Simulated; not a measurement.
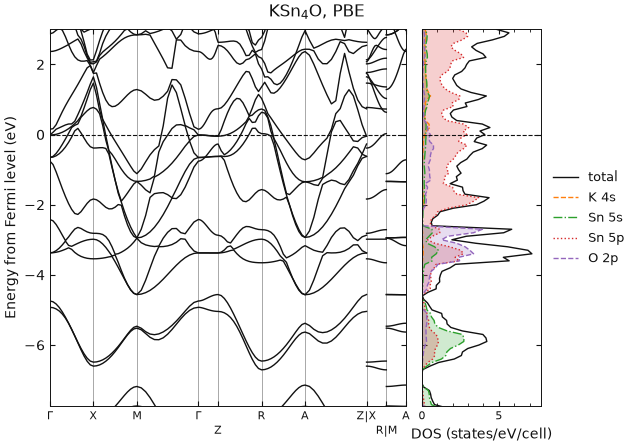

Band structure and density of states. Energies are counted from the Fermi level. The partial curves are projected on Löwdin-orthogonalised atomic shells.

The material is KSn₄O, space group P4/mmm, 6 atoms in the cell; a = 4.40 Å, b = 4.40 Å, c = 9.67 Å, α = 90.00°, β = 90.00°, γ = 90.00°.

DFT PBE, scalar-relativistic, plane waves, PAW, no spin polarisation, 8×8×4 k mesh.

Metal, semiconductor or insulator?

A metal: 4 bands cross the Fermi level along this path.

Which states dominate at the Fermi level?

By projected weight, the states within 0.3 eV of the Fermi level are Sn 5p (75 %) and O 2p (15 %).

What is the density of states at the Fermi level?

The density of states at the Fermi level is about 3.8 per eV and cell (mean within 0.25 eV), or 0.64 per atom.

The structure is an invented one, so it need not be a known or stable phase. The electron count is odd and the run has no spin polarisation, so a magnetic state may lie lower.

Time and hardware: the PBE single point behind this (6 atoms in its input) took 1.9 min on one thread of Arm Neoverse V2, with a peak memory of 0.89 GiB. The host was shared, and the program was a development build.
